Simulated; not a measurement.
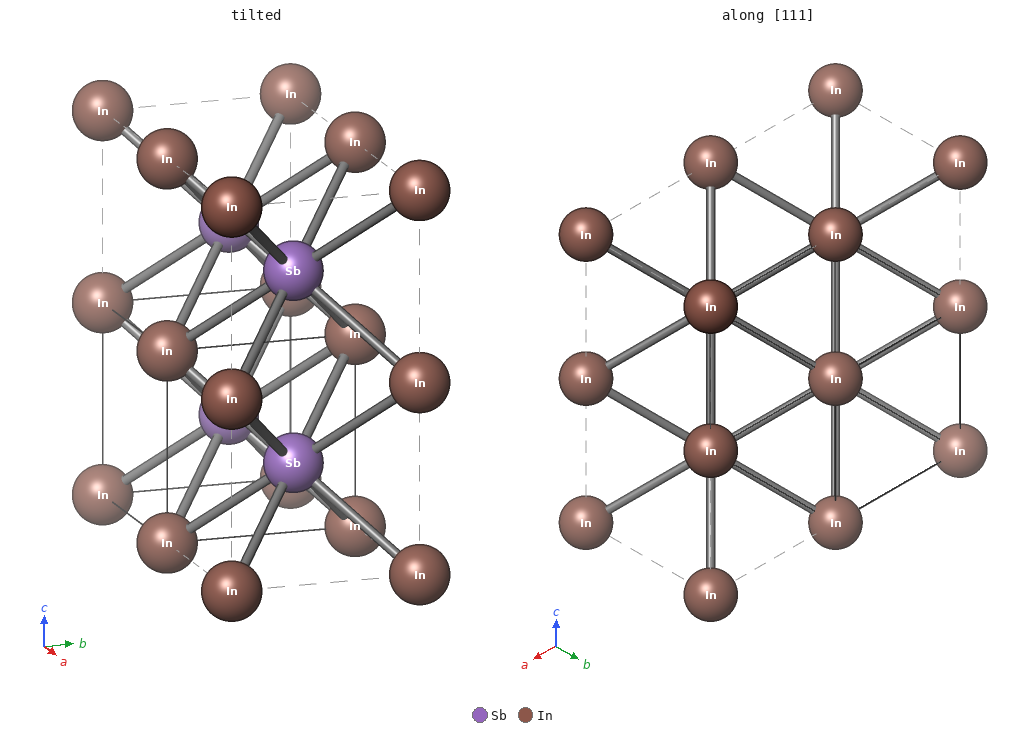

We look at a ball-and-stick model of the crystal slightly off an axis and along [111]. The picture spans 2×1×2 cells, one conventional unit cell being drawn with solid lines.

- The formula is InSb.
- Symmetry: Pm-3m (No. 221), primitive cubic lattice.
- It belongs to the family called caesium chloride (CsCl, B2) type.
- Cell content 1 In, 1 Sb; Z = 1.
- About every Sb there are eight In in a cubic arrangement. Each In atom has eight Sb in a cubic arrangement around it.
- The bonds build a three-dimensional framework.

The initial geometry was a structure as deposited in the Crystallography Open Database, with elements exchanged, so it need not be a known form of the compound. The geometry was optimised with DFT PBE, scalar-relativistic, plane waves, PAW.

Timing: the PBE cell relaxation behind this (2 atoms in its input) took 17 s of wall time on one thread (processor not recorded). The program was a development build.
